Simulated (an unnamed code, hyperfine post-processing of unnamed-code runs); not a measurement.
# Na6MnCl8: isotropic lines and sites in a paramagnetic 23Na spectrum

Calculated values: DFT, r2SCAN, plane-wave PAW, default files (PAW set soft_2), collinear spin, scalar-relativistic (unnamed code), contact and point-dipole shifts scaled to 330 K with Θ = 0 K (a pure Curie law); spin-only moments, above the ordering temperature.

```cif
data_structure
_symmetry_space_group_name_H-M 'P 1'
_symmetry_Int_Tables_number 1
_cell_length_a 7.9390
_cell_length_b 7.9390
_cell_length_c 7.9390
_cell_angle_alpha 60.000
_cell_angle_beta 60.000
_cell_angle_gamma 60.000
_cell_volume 353.82
loop_
_atom_site_label
_atom_site_type_symbol
_atom_site_fract_x
_atom_site_fract_y
_atom_site_fract_z
_atom_site_occupancy
Mn1 Mn 0.00000 0.00000 0.00000 1
Cl2 Cl 0.77130 0.77130 0.22870 1
Cl3 Cl 0.22870 0.22870 0.77130 1
Cl4 Cl 0.77130 0.22870 0.77130 1
Cl5 Cl 0.22870 0.77130 0.77130 1
Cl6 Cl 0.22870 0.77130 0.22870 1
Cl7 Cl 0.77130 0.22870 0.22870 1
Cl8 Cl 0.75000 0.75000 0.75000 1
Cl9 Cl 0.25000 0.25000 0.25000 1
Na10 Na 0.00000 0.00000 0.50000 1
Na11 Na 0.50000 0.50000 0.00000 1
Na12 Na 0.00000 0.50000 0.00000 1
Na13 Na 0.00000 0.50000 0.50000 1
Na14 Na 0.50000 0.00000 0.50000 1
Na15 Na 0.50000 0.00000 0.00000 1
```

23Na MAS at 4.7 T (53.0 MHz), 60 kHz, 330 K; contact and dipolar shift alone, no orbital or quadrupolar part; lines under 1.5 % of the strongest are left out. Lines of the NMR spectrum (strongest = 100):

| position (ppm) | intensity |
| --- | --- |
| -725.2 | 8.6 |
| 407.6 | 100 |
| 1540.5 | 6.4 |
| 2673.3 | 1.7 |

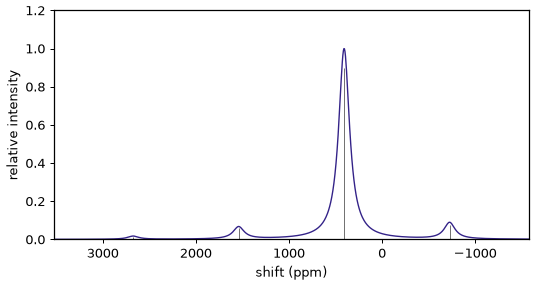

The NMR spectrum, broadened with Lorentzians of width 142 ppm; bars mark the lines.

**Question.** Which lines are isotropic ones rather than spinning sidebands, and which Na atoms give them?

Sidebands are spaced by 1133 ppm (the spinning rate over the resonance of 53.0 MHz). An isotropic line need not be the tallest: it is the area-weighted centre of its own family of sidebands, and the one that stays put when the rate is changed. Isotropic shifts: 408 ppm for atom 10 and the 5 atoms equivalent to it (2 Mn through links of 95° (4)), reduced anisotropy 1170 ppm.

The run (unnamed code, SCF and fields at the nuclei, r2SCAN, spin-polarised, Na6MnCl8, 15 atoms, k-mesh 3×3×3, cutoff 500 eV) took 17 s on 4 threads of Arm Neoverse V2, shared host.

[Logs are printed without paths, hosts, clocks, repeated set-up lines and the standing remarks that a program may print on its own settings, such as how far it seeks lower states.]

[Hosts, paths, dates, database ids (printed as entryN), source tags and the programs' standing remarks are cut or masked in the printed files.]
